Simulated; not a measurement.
# Band extrema and thermoelectric coefficients of MgI2, part 2 of 3

How do electrons and holes move in MgI2? Find the band edges, their curvature and the transport coefficients against doping.

DFT LDA, scalar-relativistic, plane waves, PAW; PAW set soft_1.

So far, gap on the ground-state mesh (eV): step 2 (a first look on a coarse mesh) 3.33; step 3 (relaxing the atoms, smearing width 0.02 eV) 3.40.

The database entry behind the starting cell has ideal inner coordinates that were not refined, so it need not match the best structure at ambient conditions.

### 4. Band mesh and path

Transport needs the bands over the whole zone. They are solved at fixed density on 12×12×6 points, with empty bands.

input.yaml reads:

```yaml
crystal:
  lattice:
    - [4.1399999009, 0.0, 0.0]
    - [-2.0699999504, 3.5853450858, 0.0]
    - [0.0, 0.0, 6.88]
  atoms:
    - { symbol: Mg, position: [0.0, 0.0, 0.0] }
    - { symbol: I, position: [0.3333333333, 0.6666666667, 0.2388275155] }
    - { symbol: I, position: [0.6666666667, 0.3333333333, 0.7611724845] }
kpoints:
  mp_grid: { grid: [6, 6, 4] }
  band_path:
    path:
      - [[0.0, 0.0, 0.0], [0.5, 0.0, 0.0], [0.33333333, 0.33333333, 0.0], [0.0, 0.0, 0.0], [0.0, 0.0, 0.5], [0.5, 0.0, 0.5], [0.33333333, 0.33333333, 0.5], [0.0, 0.0, 0.5]]
      - [[0.5, 0.0, 0.5], [0.5, 0.0, 0.0]]
      - [[0.33333333, 0.33333333, 0.5], [0.33333333, 0.33333333, 0.0]]
    npoints: 8
hamiltonian:
  xc: lda
  pseudopotentials: { kind: paw, paw: { folder: soft_1 }, xc_functional: pbe }
scf:
  occupations: { method: gaussian, width: 0.01 }
  n_extra_bands: 9
output:
  eigenvalues: true
  boltztrap: { nscf_kmesh: [12, 12, 6] }
checkpoint:
  read: start.run
  write: ck
  compress: false
  write_wavefunctions: false
  write_every: 100000
```

Command:

```
$ dft run input.yaml --threads 4 --pin off --max-ram 10240MiB --backend cpu --events-out ev --progress --plain --runs-dir out
```

Numbers of over 12 decimals in the logs are rounded to 6 here.

The log of the run:

```text
[...]
Crystal: 3 atoms, lattice volume = 102.122 Å³
Basis set: ecut = 420 eV, 1979 PW (Γ)
Bands: 31, of which v1, the nominal top of the filled ones, is band 22 counted from 1 (21 counted from 0)
Symmetry: 12 space group operations
[...]
k-points: 24 of 144
[...]
SCF iter   1: F=—  HF=-16616.681227 eV  |F-HF|=—  |Δ(HF+E_count)|=         —  Δρ=7.08e-6  dr2=1.93e-8  ethr=1.50e-6  ⟨swp⟩=3.8  Hψ=6106  notcnv=0
eigensolver tolerance schedule: the retry pair's looser diagonalisation over-reported the residual by 34084.73 of it (diagonalisation noise at an unbounded share of the residual, at the tolerance the schedule requests for it); recorded, not acted on — ethr = c·dr2/N_el stays at c = 1.0e-1
[...]
SCF iter   2: F=—  HF=-16616.681221 eV  |F-HF|=—  |Δ(HF+E_count)|=   5.15e-6  Δρ=4.83e-6  dr2=1.03e-8  ethr=4.40e-11  ⟨swp⟩=7.1  Hψ=3308  notcnv=0
SCF iter   3: F=-16616.681221 eV  HF=-16616.681221 eV  |F-HF|=6.64e-9  |Δ(HF+E_count)|=   8.39e-9  Δρ=2.85e-6  dr2=3.39e-9  ethr=2.35e-11  ⟨swp⟩=1.0  Hψ=1920  notcnv=0
SCF 1 converged in 3 iterations: F = -16616.681221 eV  dr2 = 3.39e-9
[...]
NSCF: frozen V_eff on 75 k-points
[...]
SCF converged after 3 iterations
Free energy (F): -16616.681221 eV
[...]
Internal energy: -16616.681221 eV  (E = F + TS)
E sigma→0 (E₀):  -16616.681221 eV
Fermi energy:    6.456052 eV
[...]
--- Band table (eV; the first three rows and the last of 24) ---
  k-point 0: bands = [... 18 lower, 4.2774, 4.6685, 4.6685, 4.7545, 8.2629, 9.3609, 11.3666, 11.3666, ... 5 higher]
  k-point 1: bands = [... 18 lower, 4.3155, 4.3155, 4.6288, 4.6288, 8.7938, 9.4096, 11.2739, 11.2739, ... 5 higher]
  k-point 2: bands = [... 18 lower, 4.3673, 4.3673, 4.5752, 4.5752, 9.2526, 9.4409, 11.1947, 11.1947, ... 5 higher]
  k-point 23: bands = [... 18 lower, 1.9068, 2.4971, 4.1922, 4.1922, 9.5308, 10.4573, 10.4573, 11.9445, ... 5 higher]
```

The job ended after 3.9 s (4 threads of Arm Neoverse V2, shared host; peak memory 0.4 GiB; 14 s of CPU time).

Electronic bands along the path, in eV, zero at the Fermi level of the run; v1 is the highest filled band, c1 the lowest empty one:

```
    point     v4     v3     v2     v1    c1    c2    c3    c4
        Γ  -2.18  -1.79  -1.79  -1.70  1.81  2.90  4.91  4.91
        M  -3.58  -3.14  -2.62  -2.18  1.80  3.50  3.73  5.24
        K  -4.18  -3.65  -2.93  -2.93  2.13  5.71  5.71  5.74
        Γ  -2.18  -1.79  -1.79  -1.70  1.81  2.90  4.91  4.91
        A  -2.09  -2.09  -1.88  -1.88  2.80  2.98  4.74  4.74
        L  -2.98  -2.87  -2.51  -2.40  1.72  3.38  3.89  4.29
        H  -4.55  -3.96  -2.26  -2.26  3.08  4.00  4.00  5.49
        A  -2.09  -2.09  -1.88  -1.88  2.80  2.98  4.74  4.74
jump to L  -2.98  -2.87  -2.51  -2.40  1.72  3.38  3.89  4.29
        M  -3.58  -3.14  -2.62  -2.18  1.80  3.50  3.73  5.24
jump to H  -4.55  -3.96  -2.26  -2.26  3.08  4.00  4.00  5.49
        K  -4.18  -3.65  -2.93  -2.93  2.13  5.71  5.71  5.74
```

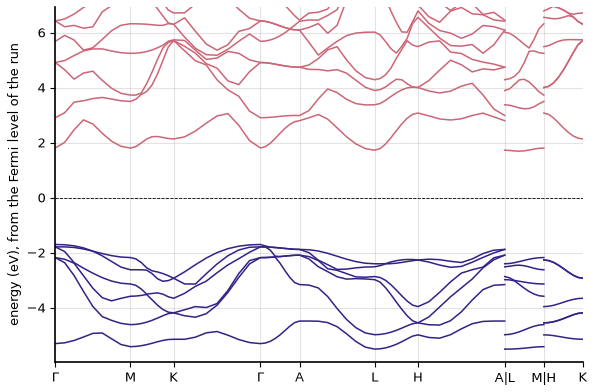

Electronic bands along the path; lines of filled and empty bands in two colours.

On this path the gap is indirect, 3.39 eV, with the valence top at Γ and the conduction bottom between L and M. The least direct gap is 3.51 eV.

### 5. Search between mesh points

An extremum need not lie on a mesh point. Small steps around each candidate give slope and curvature, and a Newton step moves towards the true extremum.

input.yaml, the sections that differ from step 4:

```yaml
kpoints:
  mp_grid: { grid: [6, 6, 4] }
output:
  eigenvalues: true
  eigenstates:
    kpoints:
      - [0.0, -0.5, 0.333333333]
      - [0.048112522, -0.524056261, 0.333333333]
      - [0.0, -0.458333333, 0.333333333]
      - [0.0, -0.5, 0.413288445]
      - [0.034020691, -0.487547563, 0.333333333]
      - [0.034020691, -0.546473128, 0.333333333]
      - [0.034020691, -0.517010345, 0.389870135]
      - [0.034020691, -0.517010345, 0.276796532]
      - [0.0, -0.470537217, 0.389870135]
      - [0.0, -0.470537217, 0.276796532]
      - [-0.048112522, -0.475943739, 0.333333333]
      - [0.0, -0.541666667, 0.333333333]
      - [0.0, -0.5, 0.253378222]
      - [-0.034020691, -0.512452437, 0.333333333]
      - [-0.034020691, -0.453526872, 0.333333333]
      - [-0.034020691, -0.482989655, 0.276796532]
      - [-0.034020691, -0.482989655, 0.389870135]
      - [0.0, -0.529462783, 0.276796532]
      - [0.0, -0.529462783, 0.389870135]
# crystal, hamiltonian, scf, checkpoint: as in step 4
```

The log of the run:

```text
[...]
Crystal: 3 atoms, lattice volume = 102.122 Å³
Basis set: ecut = 420 eV, 1979 PW (Γ)
Bands: 31, of which v1, the nominal top of the filled ones, is band 22 counted from 1 (21 counted from 0)
Symmetry: 12 space group operations
[...]
k-points: 24 of 144
[...]
SCF iter   3: F=-16616.681221 eV  HF=-16616.681221 eV  |F-HF|=6.64e-9  |Δ(HF+E_count)|=   8.39e-9  Δρ=2.85e-6  dr2=3.39e-9  ethr=2.35e-11  ⟨swp⟩=1.0  Hψ=1920  notcnv=0
SCF 1 converged in 3 iterations: F = -16616.681221 eV  dr2 = 3.39e-9
[...]
SCF converged after 3 iterations
Free energy (F): -16616.681221 eV
[...]
Internal energy: -16616.681221 eV  (E = F + TS)
E sigma→0 (E₀):  -16616.681221 eV
Fermi energy:    6.456052 eV
[...]
--- Band table (eV; the first three rows and the last of 24) ---
  k-point 0: bands = [... 18 lower, 4.2774, 4.6685, 4.6685, 4.7545, 8.2629, 9.3609, 11.3666, 11.3666, ... 5 higher]
  k-point 1: bands = [... 18 lower, 4.3155, 4.3155, 4.6288, 4.6288, 8.7938, 9.4096, 11.2739, 11.2739, ... 5 higher]
  k-point 2: bands = [... 18 lower, 4.3673, 4.3673, 4.5752, 4.5752, 9.2526, 9.4409, 11.1947, 11.1947, ... 5 higher]
  k-point 23: bands = [... 18 lower, 1.9068, 2.4971, 4.1922, 4.1922, 9.5308, 10.4573, 10.4573, 11.9445, ... 5 higher]
```

Elapsed: 1.3 s, on 4 threads; peak memory 0.37 GiB; 4.4 s of CPU time.

### 6. Search between mesh points

input.yaml, the sections that differ from step 5:

```yaml
output:
  eigenvalues: true
  eigenstates:
    kpoints:
      - [0.0, -0.529042377, 0.311208843]
      - [0.016037507, -0.537061131, 0.311208843]
      - [0.0, -0.515153488, 0.311208843]
      - [0.0, -0.529042377, 0.337860547]
      - [0.01134023, -0.524891565, 0.311208843]
      - [0.01134023, -0.54453342, 0.311208843]
      - [0.01134023, -0.534712492, 0.330054444]
      - [0.01134023, -0.534712492, 0.292363242]
      - [0.0, -0.51922145, 0.330054444]
      - [0.0, -0.51922145, 0.292363242]
      - [-0.016037507, -0.521023623, 0.311208843]
      - [0.0, -0.542931266, 0.311208843]
      - [0.0, -0.529042377, 0.284557139]
      - [-0.01134023, -0.53319319, 0.311208843]
      - [-0.01134023, -0.513551334, 0.311208843]
      - [-0.01134023, -0.523372262, 0.292363242]
      - [-0.01134023, -0.523372262, 0.330054444]
      - [0.0, -0.538863305, 0.292363242]
      - [0.0, -0.538863305, 0.330054444]
# crystal, kpoints, hamiltonian, scf, checkpoint: as in step 5
```

The log of the run:

```text
[...]
Crystal: 3 atoms, lattice volume = 102.122 Å³
Basis set: ecut = 420 eV, 1979 PW (Γ)
Bands: 31, of which v1, the nominal top of the filled ones, is band 22 counted from 1 (21 counted from 0)
Symmetry: 12 space group operations
[...]
k-points: 24 of 144
[...]
--- Band table (eV; the first three rows and the last of 24) ---
  k-point 0: bands = [... 18 lower, 4.2774, 4.6685, 4.6685, 4.7545, 8.2629, 9.3609, 11.3666, 11.3666, ... 5 higher]
  k-point 1: bands = [... 18 lower, 4.3155, 4.3155, 4.6288, 4.6288, 8.7938, 9.4096, 11.2739, 11.2739, ... 5 higher]
  k-point 2: bands = [... 18 lower, 4.3673, 4.3673, 4.5752, 4.5752, 9.2526, 9.4409, 11.1947, 11.1947, ... 5 higher]
  k-point 23: bands = [... 18 lower, 1.9068, 2.4971, 4.1922, 4.1922, 9.5308, 10.4573, 10.4573, 11.9445, ... 5 higher]
[key lines of the parts left out:]
SCF converged after 3 iterations
Free energy (F): -16616.681221 eV
Fermi energy:    6.456052 eV
```

Wall time 1.3 s (4 threads); peak memory 0.37 GiB; 4.4 s of CPU time.

### 7. Effective masses

Central differences along 13 directions give the curvature at each extremum. Two step lengths are used, which the caption names.

input.yaml, the sections that differ from step 6:

```yaml
output:
  eigenvalues: true
  eigenstates:
    kpoints:
      - [0.0, -0.529147839, 0.315710638]
      - [0.005271212, -0.531783445, 0.315710638]
      - [0.0, -0.524582836, 0.315710638]
      - [0.0, -0.529147839, 0.324470526]
      - [0.003727309, -0.527783549, 0.315710638]
      - [0.003727309, -0.534239438, 0.315710638]
      - [0.003727309, -0.531011494, 0.321904814]
      - [0.003727309, -0.531011494, 0.309516461]
      [... 204 more points cut here ...]
# crystal, kpoints, hamiltonian, scf, checkpoint: as in step 6
```

The log of the run:

```text
[...]
Crystal: 3 atoms, lattice volume = 102.122 Å³
Basis set: ecut = 420 eV, 1979 PW (Γ)
Bands: 31, of which v1, the nominal top of the filled ones, is band 22 counted from 1 (21 counted from 0)
Symmetry: 12 space group operations
[...]
k-points: 24 of 144
[...]
SCF iter   3: F=-16616.681221 eV  HF=-16616.681221 eV  |F-HF|=6.64e-9  |Δ(HF+E_count)|=   8.39e-9  Δρ=2.85e-6  dr2=3.39e-9  ethr=2.35e-11  ⟨swp⟩=1.0  Hψ=1920  notcnv=0
SCF 1 converged in 3 iterations: F = -16616.681221 eV  dr2 = 3.39e-9
[...]
SCF converged after 3 iterations
Free energy (F): -16616.681221 eV
[...]
Internal energy: -16616.681221 eV  (E = F + TS)
E sigma→0 (E₀):  -16616.681221 eV
Fermi energy:    6.456052 eV
[...]
--- Band table (eV; the first three rows and the last of 24) ---
  k-point 0: bands = [... 18 lower, 4.2774, 4.6685, 4.6685, 4.7545, 8.2629, 9.3609, 11.3666, 11.3666, ... 5 higher]
  k-point 1: bands = [... 18 lower, 4.3155, 4.3155, 4.6288, 4.6288, 8.7938, 9.4096, 11.2739, 11.2739, ... 5 higher]
  k-point 2: bands = [... 18 lower, 4.3673, 4.3673, 4.5752, 4.5752, 9.2526, 9.4409, 11.1947, 11.1947, ... 5 higher]
  k-point 23: bands = [... 18 lower, 1.9068, 2.4971, 4.1922, 4.1922, 9.5308, 10.4573, 10.4573, 11.9445, ... 5 higher]
```

It took 5.3 s on 4 threads; peak memory 0.54 GiB; 20 s of CPU time.

Numbers from this step:

```yaml
gap: 3.376 eV
least_direct_gap_at_the_extrema: 3.508 eV
```

Principal masses from central differences at 0.008 and 0.03 1/Å; none where several bands meet, where no mass tensor could be fitted or where the gap at the point is too small for a parabola. Band extrema:

```csv
band,point,k1,k2,k3,valleys in the zone,degeneracy,E - E_VBM (eV),direct gap there (eV),m1 (m_e),m2 (m_e),m3 (m_e),DOS mass of one valley (m_e),conductivity mass (m_e),non-parabolicity (1/eV)
conduction,"(0,0.47,0.32)",0,0.4709,0.3157,6,1,3.376,3.995,0.256,0.671,0.946,0.546,0.465,-
conduction,Γ,0,0,0,1,1,3.508,3.508,0.208,0.208,0.267,0.226,0.224,-
conduction,K,0.3333,0.3333,0,2,1,3.834,5.062,0.438,0.866,0.867,0.69,0.654,-
valence,Γ,0,0,0,1,1,0,3.508,0.23,6.57,6.67,2.16,0.646,-
```

Cartesian directions of the cell. Directional masses, by row:

```
      band          point  branch from the edge  offset from the edge (eV)  m along 100 (m_e)  m along 010 (m_e)  m along 001 (m_e)  m along 110 (m_e)  m along 101 (m_e)  m along 011 (m_e)  m along 111 (m_e)
conduction  (0,0.47,0.32)                     1                          0              0.257              0.666              0.962              0.372                0.4              0.798              0.465
conduction              Γ                     1                          0              0.208              0.208              0.267              0.208              0.234              0.233              0.224
conduction              K                     1                          0              0.866              0.866              0.438              0.866              0.581              0.581              0.654
   valence              Γ                     1                          0               5.75               5.77              0.229               5.77              0.441              0.442              0.664
   valence              Γ                     2                      0.086                  -                  -                4.5                  -               10.7               7.49               49.8
   valence              Γ                     3                      0.086              0.249              0.249                4.5              0.249               0.47               0.48              0.359
```

The refined gap is 3.376 eV, 27 meV under the value on the ground-state mesh, which misses an extremum. Spin–orbit coupling is left out, and with these heavy atoms it can move the edges and change the masses.

(Continued in part 3 of 3.)

[Launcher and loader lines and one remark on files are left out of these logs.]

[Logs are printed without paths, hosts, clocks, repeated set-up lines and the standing remarks that a program may print on its own settings, such as how far it seeks lower states.]

[Hosts, paths, dates, database ids (printed as entryN), source tags and the programs' standing remarks are cut or masked in the printed files.]
